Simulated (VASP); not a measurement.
# Ta3Ti2: electronic free energy of the static lattice less the lowest against volume, fitted and tested on a withheld row

System: Ta3Ti2, 2 Ti and 3 Ta in the cell, space group P-4m2. From the study “Ta3Ti2: structure and properties in VASP”.

Method: PBE with D3; plane waves and PAW (Ti_sv, Ta_pv); invented cell (VASP 6.6.1). Settings shared by all rows: PAW datasets (Ti_sv, Ta_pv), PAW release PBE 64, 10×10×3 k-mesh, ENCUT 400 eV, ISMEAR 1, SIGMA 0.2 eV. Spin-orbit coupling is left out, and with elements this heavy it would split and shift bands near the Fermi level. With an odd electron count and no spin the cell is a metal by construction. All values are for a static lattice at zero temperature.

Each row is one run; the cell is scaled evenly and the fractional positions agree within 0.0002.

Results; the value marked ? is withheld:

| volume (Å³/atom) | electronic free energy of the static lattice less the lowest (meV/atom) |
| --- | --- |
| 16.816 | 38.37 |
| 17.174 | 17.18 |
| 17.532 | ? |
| 17.889 | 0.00 |
| 18.247 | 2.44 |
| 18.605 | 11.37 |
| 18.963 | 26.22 |

Q: Fit the rows given and predict the electronic free energy of the static lattice less the lowest at volume = 17.532 Å³/atom.

**Law.** Energy against volume follows the Birch–Murnaghan form, which is a polynomial in the Eulerian strain: third order, a cubic in t = (V/17.889)^(−2/3) − 1. In symbols, E = c0 + c1 t + c2 t² + c3 t³, with electronic free energy of the static lattice less the lowest in meV/atom.

**Fit.** Least squares on 6 rows gives c0 = -0.0083622, c1 = 75.5198, c2 = 19945.9 and c3 = -2064.81.

| volume (Å³/atom) | t | computed | fit | computed − fit |
| --- | --- | --- | --- | --- |
| 16.816 | 0.042099 | 38.37 | 38.367 | 0.003 |
| 17.174 | 0.027566 | 17.18 | 17.187 | -0.007 |
| 17.889 | 0 | 0.00 | -0.008 | 0.008 |
| 18.247 | -0.013123 | 2.44 | 2.440 | 0.000 |
| 18.605 | -0.025824 | 11.37 | 11.378 | -0.008 |
| 18.963 | -0.038123 | 26.22 | 26.216 | 0.004 |

The slope vanishes at t = -0.001893, so the minimum lies at V = 17.889 × (1 + t)^(−3/2) = 17.94 Å³/atom. There B = V d²E/dV² = (4/9)(1 + t)² (d²E/dt²) / V = 158 GPa.

Shape and fractional positions are held, so this modulus can lie above that of a cell free to relax.

**Prediction.** At volume = 17.532 Å³/atom, t = 0.01353, so the law predicts 4.659 meV/atom. The computed value is 4.67 meV/atom, 0.011 above the prediction. The row lies between fitted rows, so this is an interpolation. The miss is 1.8 times the rms residual of the fit, 0.006.

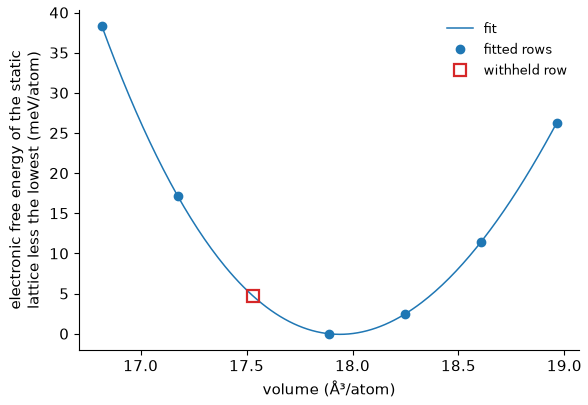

The rows, the fitted law and the withheld row.

Measured cost of this study's runs, whether or not they are used above (VASP, SCF, PBE with dispersion, Ta3Ti2, 5 atoms, k-mesh 10×10×3, cutoff 400 eV): 6 runs, 22 to 23 s each, on 2 MPI ranks of Intel Xeon 6975P-C (Granite Rapids), shared host.

[Hosts, paths, dates, database ids (printed as entryN), source tags and the programs' standing remarks are cut or masked in the printed files.]

[A measured line is paired with the nearest computed mode of its activity, which favours agreement.]

[In band tables of VASP the shares of atoms and orbitals are scaled to a sum of 1 inside the atoms' spheres.]
